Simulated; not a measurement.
Consider MgSiN2 (Pna2_1).

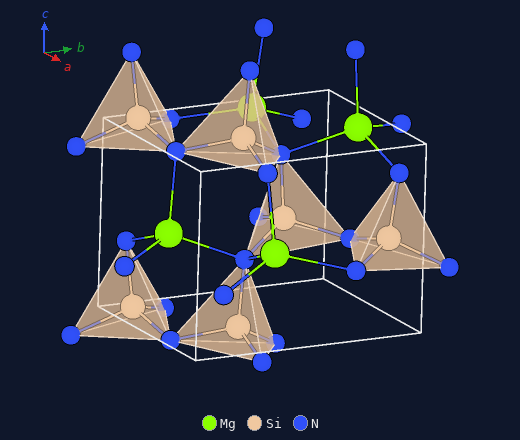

The structure (magnesium green, silicon light orange, nitrogen blue). Some periodic images of atoms are drawn too.

The structure is orthorhombic, space group Pna2_1 (No. 33). Conventional cell: a = 5.271 Å, b = 6.469 Å, c = 4.984 Å, α = 90.00°, β = 90.00°, γ = 90.00°. Nearest to Mg lie 4 N at 2.06 to 2.13 Å. Nearest to Si lie 4 N at 1.73 to 1.77 Å. N has 2 Si at 1.73 to 1.74 Å and 2 Mg at 2.06 to 2.07 Å nearest. Nearest to N lie 2 Si at 1.76 to 1.77 Å and 2 Mg at 2.10 to 2.13 Å. Farther neighbours and most contacts between anions are not listed.

```xyz
16
Lattice="5.2708 0.0000 0.0000 0.0000 6.4692 0.0000 0.0000 0.0000 4.9840" Properties=species:S:1:pos:R:3 pbc="T T T"
Mg    0.4453    4.0274    4.9172
Mg    4.8255    2.4418    2.4252
Mg    2.1901    0.7928    2.4252
Mg    3.0807    5.6764    4.9172
Si    0.3653    0.8080    0.0000
Si    4.9055    5.6612    2.4920
Si    2.2701    4.0426    2.4920
Si    3.0007    2.4266    0.0000
N     0.2559    0.6186    1.7304
N     5.0149    5.8506    4.2225
N     2.3795    3.8532    4.2225
N     2.8913    2.6160    1.7304
N     0.5724    4.2390    2.0444
N     4.6984    2.2301    4.5364
N     2.0630    1.0045    4.5364
N     3.2077    5.4647    2.0444
```

The cell and positions come from the Crystallography Open Database and are kept as given unless a step says otherwise.

Gaps computed with an electronic-structure code without a self-energy: LDA 4.13 eV, r2SCAN 4.74 eV and PBE0 6.25 eV. The mean ε∞ by LDA perturbation theory is 4.38.

**Question.** Estimate the G0W0@LDA gap with 4×2×4 mesh, 931 empty bands, screening to 180 eV, PAW set soft_1 files.

About 5.77 eV: on its mesh the run moves the gap from 4.13 eV by +1.65 eV. Among the scalar-relativistic levels given, PBE0 is nearest (+0.48 eV). One-shot corrections scale roughly with one over ε∞, here 0.23. Bands and cutoff are finite, so the gap is not at the basis limit. The miss can reach some tenths of an eV and take either sign; the mesh is an error of its own. The 4×2×4 mesh is coarse for this cell (its supercell is 13 Å along the shortest edge). The RPA ε∞ on it, from the LDA start, is 4.19, 4.20 and 4.25; such meshes misread the long-range screening, most where the gap is narrow.

Measured cost of this study's runs, whether or not they are used above (MgSiN2, 16 atoms), all on 1 × NVIDIA H100 80GB HBM3 (shared by up to 6 runs) with 3 threads of AMD EPYC 7R13 (Zen 3), shared host:

| run | level | k-mesh | cutoff | empty bands | screening cutoff | frequencies | runs | wall time |
| --- | --- | --- | --- | --- | --- | --- | --- | --- |
| SCF and bands | LDA | 4×4×6 | 420 eV | – | – | – | 1 | 18 s |
| G0W0 | LDA | 2×2×2 to 4×2×4 | 420 eV to 1142.9 eV | 153 to 1381 | 54 eV to 234 eV | contour deformation; plasmon pole | 8 | 16 s to 5.1 min each |
| SCF and bands | HSE06 | 4×2×4 | 420 eV | – | – | – | 1 | 45 s |
| SCF and bands | r2SCAN | 4×4×6 | 500 eV | – | – | – | 1 | 10 s |
| G0W0 | HSE06 | 4×2×4 | 420 eV | 931 | 180 eV | contour deformation | 1 | 4.8 min |
| SCF and optical response | LDA | 4×4×6 | 420 eV | – | – | – | 1 | 72 s |
| dielectric response | LDA | 4×4×4 | 420 eV | – | – | – | 1 | 40 s |
| G0W0 (altered settings) | LDA | 2×2×2 | 420 eV | 179 | 2 eV | contour deformation | 1 | 12 s |
| SCF and bands | PBE0 | 4×2×4 | 420 eV | – | – | – | 1 | 55 s |
| G0W0 | PBE0 | 4×2×4 | 420 eV | 931 | 180 eV | contour deformation | 1 | 5.4 min |

[Paths, hosts, dates, memory and timing lines, banners, echoed tables and standing remarks are left out of the program output.]

[Logs are printed without paths, hosts, clocks, repeated set-up lines and the standing remarks that a program may print on its own settings, such as how far it seeks lower states.]

[Runs of the session that timed out or met a known fault of the program may be left out.]

[Cells called generated may have been cut or substituted from an entry of the Crystallography Open Database or the Materials Project.]

[Hosts, paths, dates, database ids (printed as entryN), source tags and the programs' standing remarks are cut or masked in the printed files.]
